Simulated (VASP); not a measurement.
# How the atoms sit in Ag₃Sb

Ag₃Sb in the orthorhombic space group Pmm2, with a = 3.069 Å, b = 4.702 Å and c = 5.055 Å. The picture shows the structure after relaxing cell and atoms with LDA in VASP.

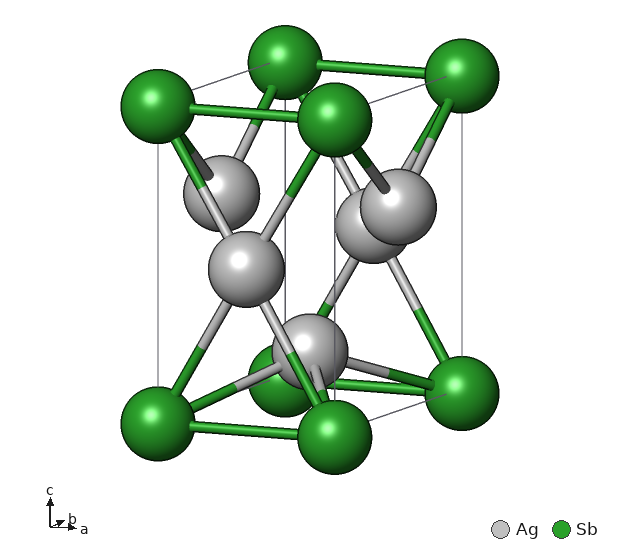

Atoms beyond the cell are drawn where they complete the neighbours of those inside.

Of the 3 Ag atoms in the cell, 2 have four Sb neighbours, 2.92–2.99 Å away. The other 1 has two Sb neighbours, 2.92 Å away. Each Sb is bound to ten Ag and two Sb. Taken together, the bonds run through the whole crystal in three dimensions.

The conventional cell holds 1 formula unit in 72.9 Å³, which makes a density of 10.14 g/cm³. The relaxed cell's volume is 3.7 % smaller than the measured one.

Run time: 84 s on 2 MPI ranks of Intel Xeon 6975P-C (Granite Rapids), shared host (VASP, cell relaxation, LDA, Ag3Sb, 4 atoms, k-mesh 6×4×4, cutoff 520 eV).
